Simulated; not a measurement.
**Na3Cl2 (charge +1): single-point calculation**

Na3Cl2, charge +1, computed with RKS PBE-D4/def2-SVP.

The geometry comes from this level: r2SCAN-D4/def2-SVP.

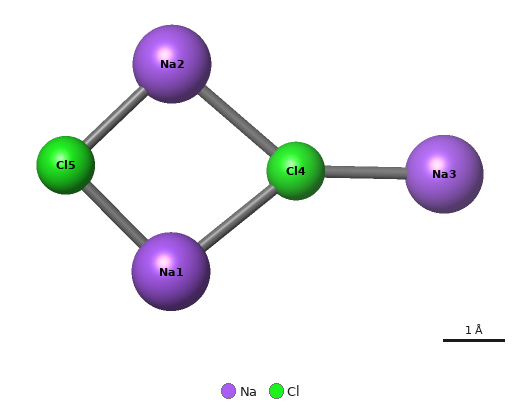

The structure as given in the input (ball-and-stick view, seen at a tilt; atoms are numbered from 1 in the order of the input). Sticks mark near contacts. Bond lengths as drawn: Cl–Na 2.48 to 2.71 Å.

### Input
```yaml
crystal:
  periodic: [false, false, false]
  atoms:
    - {symbol: Na, position_ang: [1.422496, -1.259955, 0.599212]}
    - {symbol: Na, position_ang: [-1.834165, -0.649830, -0.385405]}
    - {symbol: Na, position_ang: [0.752315, 3.513309, -0.374596]}
    - {symbol: Cl, position_ang: [0.230084, 1.080779, -0.080276]}
    - {symbol: Cl, position_ang: [-0.570730, -2.684292, 0.241055]}
basis:
  gaussian: {orbitals: def2-SVP, initial_orbitals: start.molden}
total_charge: 1
hamiltonian: {xc: pbe, dispersion: d4}
scf: {omitted_lower_state_checks: [starts]}
output: {orbitals: {seedname: orbitals}}
```

Hardware: 4 threads of Arm Neoverse V2, 23 GiB of memory available, shared host.

Run as:
```bash
dft run in.yaml --threads 4 --pin off --events-out ev --progress --plain --max-ram 4787MiB
```

### The program's output
```
Functional definition: PBE
  name "PBE"
  cite "Perdew, Burke & Ernzerhof, Phys. Rev. Lett. 77, 3865 (1996) doi:10.1103/PhysRevLett.77.3865"
  parent pbe
  parameter kappa = 0.804
  parameter beta = 0.06672455060314922
  exchange = pbe_x(kappa = kappa, mu = beta*pi^2/3)
  correlation = pbe_c(beta = beta)
these checks for a lower state are left out or cut short: starts
915 factors; their error is unknown
mean field evaluation 1: about -38263.1664 eV, gradient 6.5e0 eV
mean field evaluation 2: about -38263.2616 eV, gradient 1.2e-1 eV
mean field evaluation 4: about -38263.1289 eV, gradient 8.6e-5 eV
mean field -38263.12889669 eV, -1406.1440512730 hartree, gradient 6.6e-6 eV, S^2 0.000000; 0 other end points of the search recorded, 0 dependent functions left out
reference -38263.12896857 eV, -1406.1440539146 hartree; 33, 33 occupied and 48, 48 virtual orbitals, 915 factors
Total energy: -38263.24276710 eV, -1406.1482359333 hartree
Checks for a lower state left out: starts
```

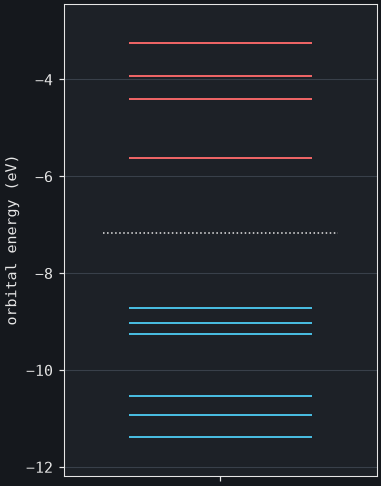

Orbital energies near the frontier; the dotted line parts filled from empty levels, and levels within 0.02 eV of each other stand side by side. Highest filled −8.73 eV, lowest empty −5.61 eV, 3.12 eV apart.

### Key numbers

| quantity | value |
| --- | --- |
| outcome | converged |
| total energy | −38263.2428 eV |
| mean-field energy | −38263.1290 eV |
| dispersion energy | −0.1138 eV |
| SCF solution under orbital rotations | stable |
| HOMO | −8.73 eV |
| LUMO | −5.61 eV |
| wall time | 0.95 s (CPU time 3.3 s) |
| peak memory | 0.13 GiB |
